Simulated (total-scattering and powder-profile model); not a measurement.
# How far must one measure? G(r) of CaGa and the range of Q

CaGa (space group Cmcm, No. 63), a = 4.250 Å, b = 11.333 Å and c = 4.328 Å (computed by DFT). G(r) was computed from the structure for neutrons, with the data cut at Q = 8 and 25 Å⁻¹.

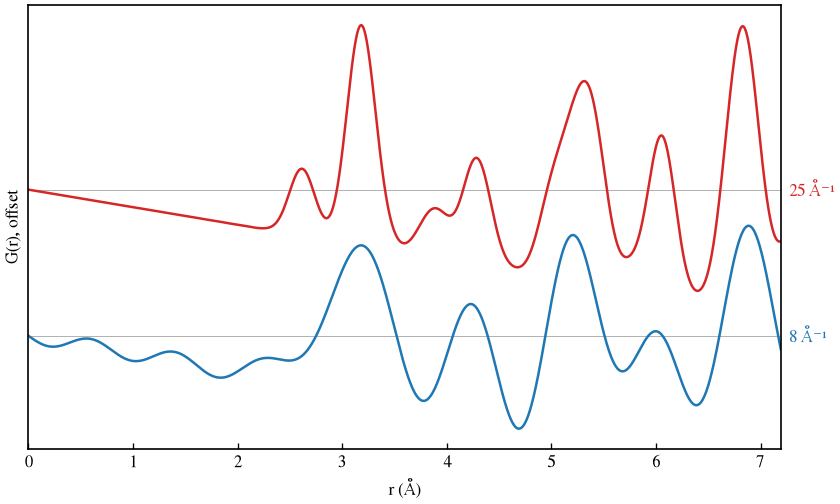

Two distances can be told apart only if they differ by about π/Q_max, which is 0.39 Å at 8 Å⁻¹ and 0.13 Å at 25 Å⁻¹. Thermal motion sets another limit: the pairs at the first distance alone give a peak about 0.29 Å wide, however far the data go. The cut also leaves ripples around every peak, with a period of about 2π/Q_max, 0.79 Å in the lowest curve. They are no distances, though they look like small peaks. The structure is taken as given: this run doesn't tell whether it is the form that the compound takes at room conditions.
